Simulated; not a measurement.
# Al3Cu: energy landscapes, part 2 of 4

The task, for Al3Cu: break the symmetry and see whether a relaxation comes back.

DFT PBEsol, scalar-relativistic, plane waves, PAW.

## Step 5: Relaxing from there

input.yaml

```yaml
crystal:
  lattice:
    - [2.902662355, 0.057384442, 0.2844279098]
    - [0.057384442, 2.6824349389, -0.1296721655]
    - [0.7779639579, -0.3546778202, 7.5325772174]
  atoms:
    - { symbol: Al, position: [-0.0051633206, 0.00369443, 0.4999127421] }
    - { symbol: Al, position: [0.5017008896, 0.4988768414, 0.2203607698] }
    - { symbol: Al, position: [0.5037031714, 0.4938783987, 0.7798952134] }
    - { symbol: Cu, position: [-0.0002407405, 0.00355033, -0.0001687254] }
basis:
  ecutwfc: 420
kpoints:
  mp_grid: { grid: [12, 12, 6] }
hamiltonian:
  xc: pbesol
scf:
  occupations: { method: gaussian, width: 0.15 }
output:
  forces: true
  stress: true
  eigenvalues: true
relax:
  adjacent_minimum: "off"
  f_tol: 0.01
  max_steps: 80
  cell: { stress_tol: 0.1 }
```

On the command line:

```
dft run input.yaml --threads 2 --pin off --max-ram 5120MiB --backend cpu --events-out ev --progress --plain --runs-dir out
```

Output:

```text
Warning: RAYON_NUM_THREADS=2 ignored (pool sized by the plan → 2); use --threads N
Engine: dft, x86_64-unknown-linux-gnu
Pseudopotentials: kind: paw
Pseudopotential: Al, paw, valence charge 3, recommended cutoff 420 eV (normal), Al.paw
Pseudopotential: Cu, paw, valence charge 19, recommended cutoff 420 eV (normal), Cu.paw
Functional definition: PBEsol
  exchange = pbesol_x
  correlation = pbesol_c
Crystal: 4 atoms, lattice volume = 57.887 Å³
Basis set: ecut = 420 eV, 1147 PW (Γ), exchange–correlation on 40×36×108 points (8 copies of the dense FFT grid, shifted against one another)
Bands: 18, of which v1, the nominal top of the filled ones, is band 14 counted from 1 (13 counted from 0)
Symmetry: 1 space group operations
Space group: P1 (ITA 1), of the structure as read, at distance tolerance 3.9e-5 Å
k-points: 436 of 864 (time reversal used)
Non-local potential: Al, projectors of the file, l = 0: 2, l = 1: 2, l = 2: 1
Non-local potential: Cu, projectors of the file, l = 0: 3, l = 1: 2, l = 2: 3, l = 3: 1
PAW form: soft (Blöchl's): semilocal exchange-correlation on the pseudo side does not see the compensation charge
PAW frozen core: Al, regenerated for the run's functional, and the local potential with it (the file was generated under x = pbe(κ = 0.804, μ = 0.2195149727645171), c = pbe(β = 0.06672455060314922))
PAW frozen core: Cu, regenerated for the run's functional, and the local potential with it (the file was generated under x = pbe(κ = 0.804, μ = 0.2195149727645171), c = pbe(β = 0.06672455060314922))
PAW one-centre angular grid: Al, 110 points (default); XC on 64 Gauss nodes
PAW one-centre angular grid: Cu, 590 points (default); XC on 64 Gauss nodes
Initial density: superposition of atomic densities (neutral atoms: chi_scale 0, normalization atom), corrected by the library's trained network
Initial wavefunctions: pseudopotential atomic-orbital guess
Functional: x = pbesol(κ = 0.804, μ = 0.12345679012345678), c = pbesol(β = 0.046)
SCF iter   1: F=—  HF=-8162.218703 eV  |F-HF|=—  |Δ(HF+E_count)|=         —  Δρ=8.72e-3  dr2=2.39e-2  ethr=1.77e-3  ⟨swp⟩=5.9  Hψ=42044  notcnv=0
preconditioner: auto → Kerker (q_TF=auto, 2.417 Å⁻¹)  [metal: Δε(μ)=0.003 eV  Ē_g=7.338 eV  σ=0.150 eV  W_gap=0.01  n_scr=10 (ndim 8)  ℏωp=21.8 eV  f_vac=0.000  D(μ)=1.28/eV (n_scr^D=4)]
SCF iter   2: F=—  HF=-8162.219226 eV  |F-HF|=—  |Δ(HF+E_count)|=   5.23e-4  Δρ=7.94e-3  dr2=3.51e-2  ethr=8.54e-5  ⟨swp⟩=2.0  Hψ=18511  notcnv=0  defer=17
SCF iter   3: F=—  HF=-8162.213303 eV  |F-HF|=—  |Δ(HF+E_count)|=   5.92e-3  Δρ=1.40e-3  dr2=2.59e-3  ethr=8.54e-5  ⟨swp⟩=2.1  Hψ=11168  notcnv=0  defer=17
SCF iter   4: F=—  HF=-8162.212848 eV  |F-HF|=—  |Δ(HF+E_count)|=   4.55e-4  Δρ=5.79e-4  dr2=2.06e-4  ethr=9.24e-6  ⟨swp⟩=2.3  Hψ=11045  notcnv=0  defer=17
SCF iter   5: F=—  HF=-8162.212816 eV  |F-HF|=—  |Δ(HF+E_count)|=   3.19e-5  Δρ=5.99e-5  dr2=1.58e-6  ethr=7.34e-7  ⟨swp⟩=2.3  Hψ=10837  notcnv=0  defer=17
SCF iter   6: F=—  HF=-8162.212766 eV  |F-HF|=—  |Δ(HF+E_count)|=   4.99e-5  Δρ=5.15e-5  dr2=1.25e-6  ethr=5.64e-9  ⟨swp⟩=2.1  Hψ=12105  notcnv=0  defer=15
SCF iter   7: F=-8162.212766 eV  HF=-8162.212766 eV  |F-HF|=1.88e-8  |Δ(HF+E_count)|=   1.94e-7  Δρ=1.12e-5  dr2=5.12e-8  ethr=3.57e-10  ⟨swp⟩=3.8  Hψ=32860  notcnv=0
SCF 1 converged in 7 iterations: F = -8162.212766 eV  dr2 = 5.12e-8
relax step   1: F+E_penalty+E_count = -8162.21276610 eV  Δ(F+E_penalty+E_count) = +0.000e0 eV  max|allowed force component| = 5.458e-1 eV/Å  Δτ_max = 0.0000 Å  P = +7.932 GPa  Ω = 57.887 Å³  (7 SCF iters, dr2 threshold 1.00e-7 eV, accepted)
Crystal: 4 atoms, lattice volume = 58.968 Å³
Basis set: ecut = 420 eV, 1167 PW (Γ), exchange–correlation on 40×36×108 points (8 copies of the dense FFT grid, shifted against one another)
Initial density: handed on by an earlier stage of this run
Initial wavefunctions: those handed on with the density
iter 1 solved again at ethr=2.26e-4 eV; its pass at ethr=3.10e-3 eV (dr2=6.34e-2 eV) is discarded
SCF iter   1: F=—  HF=-8162.523001 eV  |F-HF|=—  |Δ(HF+E_count)|=         —  Δρ=8.54e-3  dr2=6.35e-2  ethr=2.26e-4  ⟨swp⟩=1.4  Hψ=51485  notcnv=0
preconditioner: auto → Kerker (q_TF=auto, 2.410 Å⁻¹)  [metal: Δε(μ)=0.007 eV  Ē_g=7.351 eV  σ=0.150 eV  W_gap=0.03  n_scr=12 (ndim 8)  ℏωp=21.6 eV  f_vac=0.000  D(μ)=1.32/eV (n_scr^D=4)]
SCF iter   2: F=—  HF=-8162.517648 eV  |F-HF|=—  |Δ(HF+E_count)|=   5.35e-3  Δρ=7.50e-3  dr2=2.14e-2  ethr=2.26e-4  ⟨swp⟩=2.0  Hψ=12107  notcnv=0
SCF iter   3: F=—  HF=-8162.513869 eV  |F-HF|=—  |Δ(HF+E_count)|=   3.78e-3  Δρ=4.42e-3  dr2=1.71e-2  ethr=7.63e-5  ⟨swp⟩=2.1  Hψ=13834  notcnv=0
SCF iter   4: F=—  HF=-8162.511033 eV  |F-HF|=—  |Δ(HF+E_count)|=   2.84e-3  Δρ=1.01e-3  dr2=1.30e-3  ethr=6.12e-5  ⟨swp⟩=1.0  Hψ=9779  notcnv=0
SCF iter   5: F=—  HF=-8162.510791 eV  |F-HF|=—  |Δ(HF+E_count)|=   2.43e-4  Δρ=2.19e-4  dr2=3.40e-5  ethr=4.66e-6  ⟨swp⟩=2.2  Hψ=10026  notcnv=0
SCF iter   6: F=—  HF=-8162.510726 eV  |F-HF|=—  |Δ(HF+E_count)|=   6.48e-5  Δρ=6.24e-5  dr2=3.26e-6  ethr=1.21e-7  ⟨swp⟩=2.2  Hψ=11973  notcnv=0
SCF iter   7: F=-8162.510726 eV  HF=-8162.510726 eV  |F-HF|=2.32e-7  |Δ(HF+E_count)|=   1.83e-7  Δρ=1.21e-5  dr2=1.53e-7  ethr=1.43e-9  ⟨swp⟩=5.2  Hψ=40483  notcnv=0
SCF 2 converged in 7 iterations: F = -8162.510726 eV  dr2 = 1.53e-7
relax step   2: F+E_penalty+E_count = -8162.51072581 eV  Δ(F+E_penalty+E_count) = -2.980e-1 eV  max|allowed force component| = 4.059e-1 eV/Å  Δτ_max = 0.0219 Å  P = +3.014 GPa  Ω = 58.968 Å³  energy of the carried Pulay correction = -4.262e-4 eV  (7 SCF iters, dr2 threshold 4.00e-7 eV, accepted)
Crystal: 4 atoms, lattice volume = 58.151 Å³
Basis set: ecut = 420 eV, 1157 PW (Γ), exchange–correlation on 40×36×108 points (8 copies of the dense FFT grid, shifted against one another)
iter 1 solved again at ethr=2.12e-4 eV; its pass at ethr=3.10e-3 eV (dr2=5.94e-2 eV) is discarded
SCF iter   1: F=—  HF=-8162.733536 eV  |F-HF|=—  |Δ(HF+E_count)|=         —  Δρ=8.58e-3  dr2=5.96e-2  ethr=2.12e-4  ⟨swp⟩=2.0  Hψ=56245  notcnv=0
preconditioner: auto → Kerker (q_TF=auto, 2.415 Å⁻¹)  [metal: Δε(μ)=0.014 eV  Ē_g=7.258 eV  σ=0.150 eV  W_gap=0.05  n_scr=12 (ndim 8)  ℏωp=21.8 eV  f_vac=0.000  D(μ)=1.29/eV (n_scr^D=4)]
SCF iter   2: F=—  HF=-8162.726573 eV  |F-HF|=—  |Δ(HF+E_count)|=   6.96e-3  Δρ=3.97e-3  dr2=1.67e-2  ethr=2.12e-4  ⟨swp⟩=1.1  Hψ=8140  notcnv=0
SCF iter   3: F=—  HF=-8162.724162 eV  |F-HF|=—  |Δ(HF+E_count)|=   2.41e-3  Δρ=3.80e-3  dr2=9.26e-3  ethr=5.98e-5  ⟨swp⟩=2.2  Hψ=11912  notcnv=0
SCF iter   4: F=—  HF=-8162.722474 eV  |F-HF|=—  |Δ(HF+E_count)|=   1.69e-3  Δρ=3.87e-4  dr2=1.35e-4  ethr=3.31e-5  ⟨swp⟩=2.2  Hψ=10857  notcnv=0
SCF iter   5: F=—  HF=-8162.722436 eV  |F-HF|=—  |Δ(HF+E_count)|=   3.88e-5  Δρ=2.88e-4  dr2=3.31e-5  ethr=4.82e-7  ⟨swp⟩=2.0  Hψ=14035  notcnv=0
SCF iter   6: F=—  HF=-8162.722433 eV  |F-HF|=—  |Δ(HF+E_count)|=   2.25e-6  Δρ=2.73e-5  dr2=9.41e-7  ethr=1.18e-7  ⟨swp⟩=2.5  Hψ=13563  notcnv=0
SCF iter   7: F=-8162.722434 eV  HF=-8162.722434 eV  |F-HF|=1.74e-7  |Δ(HF+E_count)|=   5.60e-7  Δρ=1.22e-5  dr2=1.49e-7  ethr=1.43e-9  ⟨swp⟩=7.1  Hψ=47792  notcnv=0
SCF 3 converged in 7 iterations: F = -8162.722434 eV  dr2 = 1.49e-7
relax step   3: F+E_penalty+E_count = -8162.72243369 eV  Δ(F+E_penalty+E_count) = -2.117e-1 eV  max|allowed force component| = 1.016e-1 eV/Å  Δτ_max = 0.0318 Å  P = +1.849 GPa  Ω = 58.151 Å³  energy of the carried Pulay correction = -1.048e-4 eV  (7 SCF iters, dr2 threshold 4.00e-7 eV, accepted)
[... 12 lines left out ...]
relax step   4: F+E_penalty+E_count = -8162.78579402 eV  Δ(F+E_penalty+E_count) = -6.336e-2 eV  max|allowed force component| = 3.997e-2 eV/Å  Δτ_max = 0.0551 Å  P = +0.432 GPa  Ω = 58.395 Å³  energy of the carried Pulay correction = -2.011e-4 eV  (8 SCF iters, dr2 threshold 4.00e-7 eV, accepted)
[... 12 lines left out ...]
relax step   5: F+E_penalty+E_count = -8162.78914640 eV  Δ(F+E_penalty+E_count) = -3.352e-3 eV  max|allowed force component| = 3.225e-2 eV/Å  Δτ_max = 0.0197 Å  P = -0.604 GPa  Ω = 58.979 Å³  energy of the carried Pulay correction = -4.305e-4 eV  (7 SCF iters, dr2 threshold 4.00e-7 eV, accepted)
[... 11 lines left out ...]
relax step   6: F+E_penalty+E_count = -8162.79121225 eV  Δ(F+E_penalty+E_count) = -2.066e-3 eV  max|allowed force component| = 3.956e-3 eV/Å  Δτ_max = 0.0038 Å  P = +0.052 GPa  Ω = 58.617 Å³  energy of the carried Pulay correction = -2.887e-4 eV  (6 SCF iters, dr2 threshold 4.00e-7 eV, accepted)
[... 10 lines left out ...]
relax step   7: F+E_penalty+E_count = -8162.79126356 eV  Δ(F+E_penalty+E_count) = -5.131e-5 eV  max|allowed force component| = 1.059e-3 eV/Å  Δτ_max = 0.0023 Å  P = +0.006 GPa  Ω = 58.651 Å³  energy of the carried Pulay correction = -3.019e-4 eV  (5 SCF iters, dr2 threshold 1.03e-7 eV, accepted)
[... 12 lines left out ...]
relax step   8: F+E_penalty+E_count = -8162.79955104 eV  Δ(F+E_penalty+E_count) = -8.287e-3 eV  max|allowed force component| = 4.264e-3 eV/Å  Δτ_max = 0.0000 Å  P = +0.232 GPa  Ω = 58.651 Å³  stress off target by 6.49e-1 GPa  SCF on the basis re-selected at this cell (its energy is not comparable with the rows above)  (7 SCF iters)
[... 11 lines left out ...]
relax step   9: F+E_penalty+E_count = -8162.79995602 eV  Δ(F+E_penalty+E_count) = -4.050e-4 eV  max|allowed force component| = 1.206e-3 eV/Å  Δτ_max = 0.0038 Å  P = +0.027 GPa  Ω = 58.776 Å³  energy of the carried Pulay correction = -5.251e-5 eV  (5 SCF iters, dr2 threshold 4.00e-7 eV, accepted)
iter 1 solved again at ethr=4.77e-8 eV; its pass at ethr=3.10e-3 eV (dr2=1.33e-5 eV) is discarded
SCF iter   1: F=—  HF=-8162.799912 eV  |F-HF|=—  |Δ(HF+E_count)|=         —  Δρ=9.99e-5  dr2=3.58e-7  ethr=4.77e-8  ⟨swp⟩=2.9  Hψ=62437  notcnv=0
preconditioner: auto → Kerker (q_TF=auto, 2.411 Å⁻¹)  [metal: Δε(μ)=0.002 eV  Ē_g=7.264 eV  σ=0.150 eV  W_gap=0.01  n_scr=12 (ndim 8)  ℏωp=21.7 eV  f_vac=0.000  D(μ)=1.31/eV (n_scr^D=4)]
SCF iter   2: F=—  HF=-8162.800009 eV  |F-HF|=—  |Δ(HF+E_count)|=   9.69e-5  Δρ=5.18e-5  dr2=2.18e-7  ethr=1.28e-9  ⟨swp⟩=2.0  Hψ=12088  notcnv=0
SCF iter   3: F=—  HF=-8162.800008 eV  |F-HF|=—  |Δ(HF+E_count)|=   1.28e-6  Δρ=3.04e-5  dr2=3.14e-7  ethr=7.80e-10  ⟨swp⟩=2.1  Hψ=11778  notcnv=0
SCF iter   4: F=—  HF=-8162.800008 eV  |F-HF|=—  |Δ(HF+E_count)|=   5.84e-8  Δρ=7.15e-6  dr2=6.48e-9  ethr=7.80e-10  ⟨swp⟩=2.2  Hψ=11950  notcnv=0
SCF iter   5: F=—  HF=-8162.800008 eV  |F-HF|=—  |Δ(HF+E_count)|=   2.48e-8  Δρ=1.62e-6  dr2=8.54e-10  ethr=2.32e-11  ⟨swp⟩=2.3  Hψ=11165  notcnv=0
SCF iter   6: F=-8162.800008 eV  HF=-8162.800008 eV  |F-HF|=1.16e-10  |Δ(HF+E_count)|=  5.42e-10  Δρ=4.80e-7  dr2=1.01e-10  ethr=1.00e-12  ⟨swp⟩=2.8  Hψ=28163  notcnv=0
SCF 10 converged in 6 iterations: F = -8162.800008 eV  dr2 = 1.01e-10
relax step  10: F+E_penalty+E_count = -8162.80000756 eV  Δ(F+E_penalty+E_count) = -5.155e-5 eV  max|allowed force component| = 1.191e-3 eV/Å  Δτ_max = 0.0000 Å  P = +0.026 GPa  Ω = 58.776 Å³  stress off target by 8.08e-2 GPa  SCF on the basis re-selected at this cell (its energy is not comparable with the rows above)  (6 SCF iters)
basis re-selected at this cell: Δ(F+E_penalty+E_count) = -5.155e-5 eV, ΔP = -0.001 GPa vs the last step (what re-selecting the basis moved, of the pressure what is left beyond the Pulay correction that the steps carried, after the strain that the cell walked since its last selection, with what the two solves' SCF thresholds leave and, on support functions, any second-order correction that the steps lacked; it is no measure of the basis error at this ecutwfc). This SCF's stress stands 8.08e-2 GPa from its target on what of the cell is left free (relax.cell.stress_tol is 1.00e-1 GPa) and its largest allowed force component is 1.19e-3 eV/Å (relax.f_tol is 1.00e-2 eV/Å): within both
SCF converged after 6 iterations
Free energy (F): -8162.800008 eV
Harris-Foulkes:  -8162.800008 eV  (|F-HF|=1.16e-10)
Internal energy: -8162.785256 eV  (E = F + TS)
E sigma→0 (E₀):  -8162.792632 eV
Entropy (-TS):   -0.014751 eV (-3.688 meV/atom)
Fermi energy:    10.176750 eV
--- Per-component energies (eV) ---
  E_band       = -451.811234
  E_kinetic    = 370.725355
  E_local      = -7539.964498  (includes V_loc(G=0)·N_el)
  E_nonlocal   = 419.509869
  E_hartree    = 3479.289765
  E_xc         = -208.747583
  E_vxc        = -204.857947  (∫ρ·V_xc dr)
  E_paw        = -2988.063479  (= ΣΔE_a)
  E_vpaw       = -455.804768  (= ΣTr[D̂ρ^β])
  E_aug_tail   = 0.000258  (compensation charges beyond the density's cutoff)
  E_ewald      = -1695.798562
  E_core_change = 0.263619  (= ΣΔE_core)
  E_smearing   = -0.014751  (= −TS)
  E_closure    = 0.000000  (closes the sum)
  Σ components = -8162.800008   (vs F -8162.800008, Δ=0.00e0)
--- Forces (eV/Å), atoms counted from 1 ---
  atom   1  Al     0.00006671     0.00001702    -0.00005611
  atom   2  Al     0.00021167    -0.00119127     0.00025065
  atom   3  Al    -0.00022826     0.00116861    -0.00016569
  atom   4  Cu    -0.00005012     0.00000563    -0.00002884
  max |Σ_I F_I| component: 1.37e-8 eV/Å
--- Stress (GPa, compression-positive) ---
        0.000518      -0.009228       0.064149
       -0.009228       0.056150      -0.006513
        0.064149      -0.006513       0.021267
  P = ⅓ Tr σ = 0.0260 GPa (0.260 kbar)
--- Band table (eV; the first three rows and the last of 436) ---
  k-point 0: bands = ["-103.1373", "-60.6965", "-60.6184", "-60.6174", "-1.0192", "1.4134", "1.6752", "5.6749", "5.7695", "6.5434", "6.5908", "6.9626", "8.4287", "10.7308", "16.4604", "16.5114", "17.0557", "18.0484"]
  k-point 1: bands = ["-103.1373", "-60.6965", "-60.6184", "-60.6174", "-0.9467", "0.7641", "2.4441", "5.6706", "5.6951", "6.5434", "6.5908", "6.9626", "7.7830", "11.5725", "16.5093", "16.5302", "17.1246", "18.0242"]
  k-point 2: bands = ["-103.1373", "-60.6965", "-60.6184", "-60.6174", "-0.7298", "0.1303", "3.4218", "5.3186", "5.6763", "6.5433", "6.5908", "6.9615", "6.9626", "13.1014", "16.5051", "16.7382", "17.1529", "17.3304"]
  k-point 435: bands = ["-103.1348", "-60.6932", "-60.6381", "-60.6348", "4.7927", "5.4989", "5.5151", "6.3448", "7.3473", "8.2851", "8.3571", "8.5450", "8.5772", "9.6356", "9.6763", "10.7916", "11.7826", "13.4588"]
--- Relaxed structure (8 steps of the walk, 8 accepted, 2 SCFs on fresh bases) ---
  F+E_penalty+E_count = -8162.80000756 eV   max|allowed force component| = 1.191e-3 eV/Å   (the final SCF, on the basis selected at the relaxed cell)
  cell:  # Å, volume = 58.7760 Å³
    - [2.806747571399258, -0.0003247194683501445, -0.003048486428776087]
    - [0.0007071480167570414, 2.7634362443354097, -0.00015100698933545598]
    - [0.0018273433749542711, 0.000677380244425041, 7.577869662820101]
  atoms:
    - { symbol: Al, position: [-2.1692040918332167e-5, -4.503455303675859e-6, 0.5000009629154452] }
    - { symbol: Al, position: [0.5001484164221316, 0.5001426698758115, 0.22101514571876402] }
    - { symbol: Al, position: [0.4998604512625446, 0.49986021886073484, 0.77898371572993] }
    - { symbol: Cu, position: [1.282425624204001e-5, 1.6148187572618064e-6, 1.7553586105892172e-7] }
```

It took 4.5 min on 2 threads of Intel Xeon Platinum 8488C (Sapphire Rapids), shared host; peak memory 0.83 GiB.

Step by step:

| step | E - E(step 1) (eV/cell) | largest force component (eV/Å) | pressure (GPa) | volume (Å³) |
| --- | --- | --- | --- | --- |
| 1 | 0.0000 | 0.5458 | 7.93 | 57.89 |
| 2 | -0.2980 | 0.4059 | 3.01 | 58.97 |
| 3 | -0.5097 | 0.1016 | 1.85 | 58.15 |
| 4 | -0.5730 | 0.0400 | 0.43 | 58.39 |
| 5 | -0.5764 | 0.0323 | -0.60 | 58.98 |
| 6 | -0.5784 | 0.0040 | 0.05 | 58.62 |
| 7 | -0.5785 | 0.0011 | 0.01 | 58.65 |
| 8 | -0.5868 | 0.0043 | 0.23 | 58.65 |
| 9 | -0.5872 | 0.0012 | 0.03 | 58.78 |
| 10 | -0.5872 | 0.0012 | 0.03 | 58.78 |

Step 1 is the start. Steps 8, 10 each repeat the geometry before them on a plane-wave basis chosen anew, so the energy can jump there without any move.

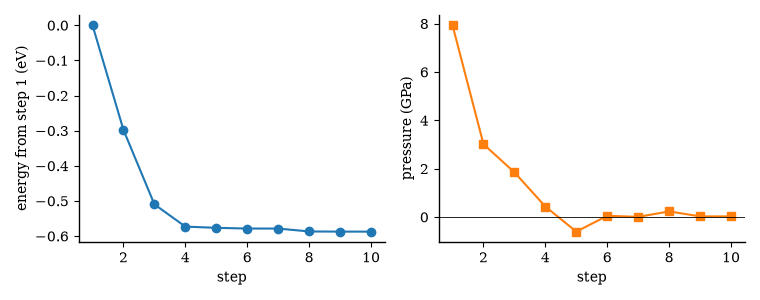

Energy and pressure along the relaxation.

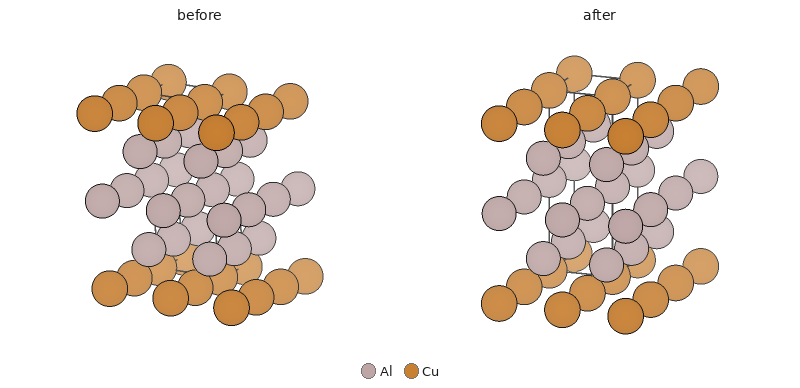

The structure before (left) and after (right) the relaxation, drawn at the same scale.

|  | before | after | change |
| --- | --- | --- | --- |
| a (Å) | 2.917 | 2.807 | -3.8 % |
| b (Å) | 2.686 | 2.763 | +2.9 % |
| c (Å) | 7.581 | 7.578 | 0.0 % |
| α (°) | 95.31 | 90.00 | -5.6 % |
| β (°) | 78.58 | 90.05 | +14.6 % |
| γ (°) | 87.93 | 89.99 | +2.3 % |
| volume (Å³/atom) | 14.47 | 14.69 | +1.5 % |
| shortest distance (Å) | 2.272 | 2.584 | +13.7 % |
| space group (0.01 Å) | P1 | Pmmm | changed |

(Continued in part 3 of 4.)
